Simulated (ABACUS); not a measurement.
**Run report: Ti, band-structure run**

Ti (1 atom in the cell), computed with Kohn-Sham DFT of a periodic cell, PW91, GBRV ultrasoft 1.5 PBE, no spin polarisation (ABACUS 3.10.1).

The structure derives from an entry of the Crystallography Open Database. It belongs to a series of runs on one base structure; here: bands on the converged density.

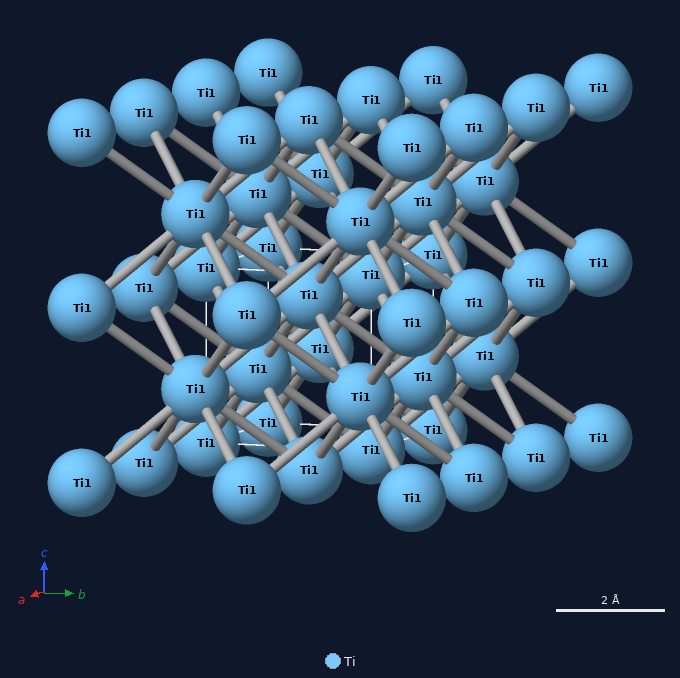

The input geometry (ball-and-stick view of the cell 2 times as large as that of the calculation, set on its symmetry axes, repeated 3 × 2 × 2, seen slightly off an axis; atoms are numbered from 1 in the order of the input). Near neighbours in the crystal (not all of them lie inside the picture): Ti has 8 Ti at 2.84 Å.

**The input**
```
INPUT_PARAMETERS
suffix              Ti
calculation         nscf
basis_type          pw
pseudo_dir          ./
symmetry            -1
dft_functional      GGA_X_PW91+GGA_C_PW91
ecutwfc             40.0
pseudo_rcut         10
nspin               1
nbands              16
ks_solver           dav
smearing_method     fd
smearing_sigma      0.00367493
scf_thr             1e-08
scf_nmax            100
mixing_type         broyden
mixing_beta         0.7
ecutrho             320.0
init_chg            file
pw_diag_thr         1e-07
out_band            1
kpar                4
```

**File STRU**
```
ATOMIC_SPECIES
Ti 47.8670 ti_pbe_v1.4.uspp.F.UPF

LATTICE_CONSTANT
1.8897261246

LATTICE_VECTORS
1.6410000000 1.6410000000 1.6410000000
-1.6410000000 1.6410000000 1.6410000000
-1.6410000000 -1.6410000000 1.6410000000

ATOMIC_POSITIONS
Direct

Ti
0.0
1
0.0000000000 0.0000000000 0.0000000000 1 1 1
```

**File KPT**
```
K_POINTS
8
Line
0.00000000 0.00000000 0.00000000 10 // G
-0.50000000 -0.50000000 -0.50000000 10 // H
0.00000000 0.00000000 -0.50000000 10 // N
0.00000000 0.00000000 0.00000000 10 // G
-0.25000000 0.25000000 -0.25000000 10 // P
-0.50000000 -0.50000000 -0.50000000 1 // H
-0.25000000 0.25000000 -0.25000000 10 // P
0.00000000 0.00000000 -0.50000000 1 // N
```

Run on 4 threads of Intel Xeon (Granite Rapids), 16 GiB of memory available, shared host.

Command:
```bash
OMP_NUM_THREADS=1 mpirun -np 4 abacus > log
```

**What the program printed**
```
ABACUS v3.10.1

               Atomic-orbital Based Ab-initio Computation at UStc

 ------------------------------------------------------------------------------------

 READING GENERAL INFORMATION
                           global_out_dir = OUT.Ti/
                           global_in_card = INPUT
                               pseudo_dir = ./
                              orbital_dir =
                                    DSIZE = 4
                                    GSIZE = 1

 READING UNITCELL INFORMATION
                                    ntype = 1
                  lattice constant (Bohr) = 1.88973
              lattice constant (Angstrom) = 1

 READING ATOM TYPE 1
                               atom label = Ti
                      L=0, number of zeta = 1
                      L=1, number of zeta = 1
                      L=2, number of zeta = 1
             number of atom for this type = 1

                        TOTAL ATOM NUMBER = 1
DIRECT COORDINATES
    atom                   x                   y                   z     mag                  vx                  vy                  vz
taud_Ti1            0.0000000000        0.0000000000        0.0000000000  0.0000        0.0000000000        0.0000000000        0.0000000000

                          Volume (Bohr^3) = 119.284
                             Volume (A^3) = 17.676

 Lattice vectors: (Cartesian coordinate: in unit of a_0)
               +1.641              +1.641              +1.641
               -1.641              +1.641              +1.641
               -1.641              -1.641              +1.641
 Reciprocal vectors: (Cartesian coordinate: in unit of 2 pi/a_0)
            +0.304692                  -0           +0.304692
            -0.304692           +0.304692                  -0
                   +0           -0.304692           +0.304692
 The esolver type has been set to : ksdft_pw

                PAO radial cut off (Bohr) = 10

 Read in pseudopotential file is ti_pbe_v1.4.uspp.F.UPF
                     pseudopotential type = US
          exchange-correlation functional = PBE
                 nonlocal core correction = 1
                        valence electrons = 12
                                     lmax = 2
                           number of zeta = 4
                     number of projectors = 6
                           L of projector = 0
                           L of projector = 0
                           L of projector = 1
                           L of projector = 1
                           L of projector = 2
                           L of projector = 2
 XC functional updated to : GGA_X_PW91+GGA_C_PW91
          exchange-correlation functional = GGA_X_PW91+GGA_C_PW91
     initial pseudo atomic orbital number = 10

 SETUP THE ELECTRONS NUMBER
            electron number of element Ti = 12
      total electron number of element Ti = 12
            AUTOSET number of electrons:  = 12
                           occupied bands = 6
                                   NBANDS = 16
                                   NLOCAL = 9

%%%%%%%%%%%%%%%%%%%%%%%%%%%%%%%%%%%%%%%%%%%%%%%%%%%%%%%%%%%%%%%%%%%%%%%%%%%%%%%%%%%%%%%%%%%%%%%%%%%%%%%%%%
 Warning: the number of valence electrons in pseudopotential > 4 for Ti: [Ar] 3d2 4s2
 Pseudopotentials with additional electrons can yield (more) accurate outcomes, but may be less efficient.
 If you're confident that your chosen pseudopotential is appropriate, you can safely ignore this warning.
%%%%%%%%%%%%%%%%%%%%%%%%%%%%%%%%%%%%%%%%%%%%%%%%%%%%%%%%%%%%%%%%%%%%%%%%%%%%%%%%%%%%%%%%%%%%%%%%%%%%%%%%%%

 SETUP THE PLANE WAVE BASIS
 energy cutoff for charge/potential (unit:Ry) = 160
            fft grid for charge/potential = [ 24, 24, 24 ]
                        fft grid division = [ 1, 1, 1 ]
        big fft grid for charge/potential = [ 32, 32, 32 ]
                                     nbxx = 32768
                                     nrxx = 13824

 SETUP PLANE WAVES FOR CHARGE/POTENTIAL
                    number of plane waves = 4093
                         number of sticks = 345

 PARALLEL PW FOR CHARGE/POTENTIAL
     PROC   COLUMNS(POT)             PW
        1            345           4093
 --------------- sum -------------------
        1            345           4093
                            number of |g| = 73
                                  max |g| = 14.297
                                  min |g| = 0

 energy cutoff for dense charge/potential (unit:Ry) = 320
      fft grid for dense charge/potential = [ 32, 32, 32 ]
                                     nrxx = 32768

 SETUP PLANE WAVES FOR dense CHARGE/POTENTIAL
                    number of plane waves = 11489
                         number of sticks = 693

 PARALLEL PW FOR dense CHARGE/POTENTIAL
     PROC   COLUMNS(POT)             PW
        1            693          11489
 --------------- sum -------------------
        1            693          11489
                            number of |g| = 145
                                  max |g| = 28.7796
                                  min |g| = 0

----------- Double Check Mixing Parameters Begin ------------
mixing_type: broyden
mixing_beta: 0.7
mixing_gg0: 1
mixing_gg0_min: 0.1
mixing_ndim: 8
----------- Double Check Mixing Parameters End ------------

 SETUP K-POINTS
                                    nspin = 1
                                   nkstot = 62
K-POINTS DIRECT COORDINATES
 KPOINTS    DIRECT_X    DIRECT_Y    DIRECT_Z  WEIGHT
       1  0.00000000  0.00000000  0.00000000  1.0000
       2 -0.05000000 -0.05000000 -0.05000000  1.0000
       3 -0.10000000 -0.10000000 -0.10000000  1.0000
       4 -0.15000000 -0.15000000 -0.15000000  1.0000
       5 -0.20000000 -0.20000000 -0.20000000  1.0000
       6 -0.25000000 -0.25000000 -0.25000000  1.0000
       7 -0.30000000 -0.30000000 -0.30000000  1.0000
       8 -0.35000000 -0.35000000 -0.35000000  1.0000
       9 -0.40000000 -0.40000000 -0.40000000  1.0000
      10 -0.45000000 -0.45000000 -0.45000000  1.0000
      11 -0.50000000 -0.50000000 -0.50000000  1.0000
      12 -0.45000000 -0.45000000 -0.50000000  1.0000
      13 -0.40000000 -0.40000000 -0.50000000  1.0000
      14 -0.35000000 -0.35000000 -0.50000000  1.0000
      15 -0.30000000 -0.30000000 -0.50000000  1.0000
      16 -0.25000000 -0.25000000 -0.50000000  1.0000
      17 -0.20000000 -0.20000000 -0.50000000  1.0000
      18 -0.15000000 -0.15000000 -0.50000000  1.0000
      19 -0.10000000 -0.10000000 -0.50000000  1.0000
      20 -0.05000000 -0.05000000 -0.50000000  1.0000
      21  0.00000000  0.00000000 -0.50000000  1.0000
      22  0.00000000  0.00000000 -0.45000000  1.0000
      23  0.00000000  0.00000000 -0.40000000  1.0000
      24  0.00000000  0.00000000 -0.35000000  1.0000
      25  0.00000000  0.00000000 -0.30000000  1.0000
      26  0.00000000  0.00000000 -0.25000000  1.0000
      27  0.00000000  0.00000000 -0.20000000  1.0000
      28  0.00000000  0.00000000 -0.15000000  1.0000
      29  0.00000000  0.00000000 -0.10000000  1.0000
      30  0.00000000  0.00000000 -0.05000000  1.0000
[... 32 further k points ...]

           k-point number in this process = 16
       minimum distributed K point number = 15

[... K-POINTS CARTESIAN COORDINATES: 16 rows ...]

[... K-POINTS DIRECT COORDINATES: 16 rows ...]

 SETUP PLANE WAVES FOR WAVE FUNCTIONS
     energy cutoff for wavefunc (unit:Ry) = 40
              fft grid for wave functions = [ 24, 24, 24 ]
                    number of plane waves = 791
                         number of sticks = 117

 PARALLEL PW FOR WAVE FUNCTIONS
     PROC   COLUMNS(POT)             PW
        1            117            791
 --------------- sum -------------------
        1            117            791

 SETUP NONLOCAL PSEUDOPOTENTIALS IN PLANE WAVE BASIS
 Ti non-local projectors:
 projector 1 L=0
 projector 2 L=0
 projector 3 L=1
 projector 4 L=1
 projector 5 L=2
 projector 6 L=2
      TOTAL NUMBER OF NONLOCAL PROJECTORS = 18

 Init Non-Local PseudoPotential table :
 Init Non-Local-Pseudopotential done.

                                     npwx = 531

 Make real space PAO into reciprocal space.
       max mesh points in Pseudopotential = 673
     dq(describe PAO in reciprocal space) = 0.01
                                    max q = 763

 number of pseudo atomic orbitals for Ti is 4
WARNING: norm of atomic wavefunction # 3 of atomic type Ti is 0.999989, renormalized

 -------------------------------------------
 NONSELF-CONSISTENT
 -------------------------------------------
                                 init_chg = file
 try to read charge from file
 Read in the charge density: OUT.Ti//Ti-CHARGE-DENSITY.restart

 PW ALGORITHM --------------- ION=   1  ELEC=   1--------------------------------
 k(1/62) Iter steps (avg)=12 threshold=1e-07
 k(2/62) Iter steps (avg)=11 threshold=1e-07
 k(3/62) Iter steps (avg)=9 threshold=1e-07
 k(4/62) Iter steps (avg)=11 threshold=1e-07
 k(5/62) Iter steps (avg)=11 threshold=1e-07
 k(6/62) Iter steps (avg)=13 threshold=1e-07
 k(7/62) Iter steps (avg)=11 threshold=1e-07
 k(8/62) Iter steps (avg)=11 threshold=1e-07
 k(9/62) Iter steps (avg)=11 threshold=1e-07
 k(10/62) Iter steps (avg)=10 threshold=1e-07
 k(11/62) Iter steps (avg)=10 threshold=1e-07
 k(12/62) Iter steps (avg)=10 threshold=1e-07
 k(13/62) Iter steps (avg)=11 threshold=1e-07
 k(14/62) Iter steps (avg)=10 threshold=1e-07
 k(15/62) Iter steps (avg)=10 threshold=1e-07
 k(16/62) Iter steps (avg)=9 threshold=1e-07
[... levels at 16 k points of this process ...]

 Density error is 0.00000000000
                          Error Threshold = 1.00000000000e-07
----------------------------------------------------------
     Energy           Rydberg                 eV
----------------------------------------------------------
 E_KohnSham     -119.3888154569      -1624.3681676847
 E_KS(sigma->0) -119.3886025556      -1624.3652710129
 E_Harris       -119.3888154569      -1624.3681676847
 E_band         -11.8428527590       -161.1302780972
 E_one_elec     -41.3209344487       -562.2001551866
 E_Hartree      24.5450657679        333.9527522286
 E_xc           -18.1167517597       -246.4910531837
 E_Ewald        -84.4957692137       -1149.6239181994
 E_entropy(-TS) -0.0004258027        -0.0057933436
 E_descf        0.0000000000         0.0000000000
 E_exx          0.0000000000         0.0000000000
 E_Fermi        0.9480464517         12.8988337112
----------------------------------------------------------

 charge density convergence is achieved
 final etot is -1624.3681677 eV
 EFERMI = 12.898833711 eV

 STATE ENERGY(eV) AND OCCUPATIONS    NSPIN == 1
 1/16 kpoint (Cartesian) = 0.0000 0.0000 0.0000 (531 pws)
       1       -43.6575      0.0322581
       2       -19.5552      0.0322581
       3       -19.5552      0.0322581
       4       -19.5552      0.0322581
       5        6.97134      0.0322581
       6        13.8054    4.30606e-10
       7        13.8054    4.30606e-10
       8        13.8054    4.30604e-10
       9        15.5298    4.53653e-25
      10        15.5298    4.53651e-25
      11        30.1748        0.00000
      12        30.1748        0.00000
      13        30.1748        0.00000
      14        35.9542        0.00000
      15        35.9542        0.00000
      16        39.2945        0.00000

 2/16 kpoint (Cartesian) = 0.0000 0.0000 -0.030469 (523 pws)
       1       -43.6515      0.0322581
       2       -19.5776      0.0322581
       3       -19.5653      0.0322581
       4       -19.5653      0.0322581
       5        7.13972      0.0322581
       6        13.7897    5.89896e-10
       7        13.7897    5.89896e-10
       8        13.8673    1.24938e-10
       9        15.3853    8.15763e-24
      10        15.5830    1.56402e-25
      11        29.7910        0.00000
      12        30.3167        0.00000
      13        30.3167        0.00000
      14        34.7939        0.00000
      15        36.7777        0.00000
      16        37.5964        0.00000

 3/16 kpoint (Cartesian) = 0.0000 0.0000 -0.060938 (515 pws)
       1       -43.6344      0.0322581
       2       -19.6391      0.0322581
       3       -19.5948      0.0322581
       4       -19.5948      0.0322581
       5        7.62809      0.0322581
       6        13.7619    1.02829e-09
       7        13.7619    1.02829e-09
       8        14.0488    3.30952e-12
       9        14.9755    2.95663e-20
      10        15.7271    8.76259e-27
      11        29.0585        0.00000
      12        30.5576        0.00000
      13        30.5576        0.00000
      14        32.7477        0.00000
      15        36.2246        0.00000
      16        36.2246        0.00000

 4/16 kpoint (Cartesian) = 0.0000 0.0000 -0.091408 (510 pws)
       1       -43.6084      0.0322581
       2       -19.7247      0.0322581
       3       -19.6414      0.0322581
       4       -19.6414      0.0322581
       5        8.38444      0.0322581
       6        13.7701    8.72160e-10
       7        13.7701    8.72160e-10
       8        14.3378    1.02376e-14
       9        14.3650    5.93974e-15
      10        15.9197    1.85973e-28
      11        28.4087        0.00000
      12        30.2993        0.00000
      13        30.2993        0.00000
      14        30.7687        0.00000
      15        35.8000        0.00000
      16        35.8000        0.00000

 5/16 kpoint (Cartesian) = 0.0000 0.0000 -0.12188 (518 pws)
       1       -43.5768      0.0322581
       2       -19.8153      0.0322581
       3       -19.7012      0.0322581
       4       -19.7012      0.0322581
       5        9.31195      0.0322581
       6        13.6415    1.14362e-08
       7        13.8697    1.19181e-10
       8        13.8697    1.19181e-10
       9        14.7131    5.62697e-18
      10        16.1171    3.59198e-30
      11        27.9520        0.00000
      12        29.1746        0.00000
      13        29.1746        0.00000
      14        29.1917        0.00000
      15        36.6310        0.00000
      16        36.6310        0.00000

 6/16 kpoint (Cartesian) = 0.0000 0.0000 -0.15235 (510 pws)
       1       -43.5433      0.0322581
       2       -19.8939      0.0322581
       3       -19.7687      0.0322581
       4       -19.7687      0.0322581
       5        10.2428      0.0322581
       6        12.8939      0.0169274
       7        14.1052    1.07279e-12
       8        14.1052    1.07279e-12
       9        15.1449    9.98877e-22
      10        16.3489    3.47832e-32
      11        27.5865        0.00000
      12        27.5865        0.00000
      13        27.6733        0.00000
      14        28.1866        0.00000
      15        38.2501        0.00000
      16        38.2501        0.00000

[... levels at 10 further k points ...]

 --------------------------------------------
 !FINAL_ETOT_IS -1624.368167684664 eV
 --------------------------------------------

 Output bands in file: OUT.Ti/BANDS_1.dat
```

**Key numbers**

| quantity | value |
| --- | --- |
| outcome | converged |
| space group (tolerance 0.01 Å) | Im-3m (229) |
| electrons treated | 12 |
| Fermi energy of the self-consistent step | 12.862 eV |
| wall time | 1 s (CPU time 3.6 s) |
| peak memory | 0.36 GiB |
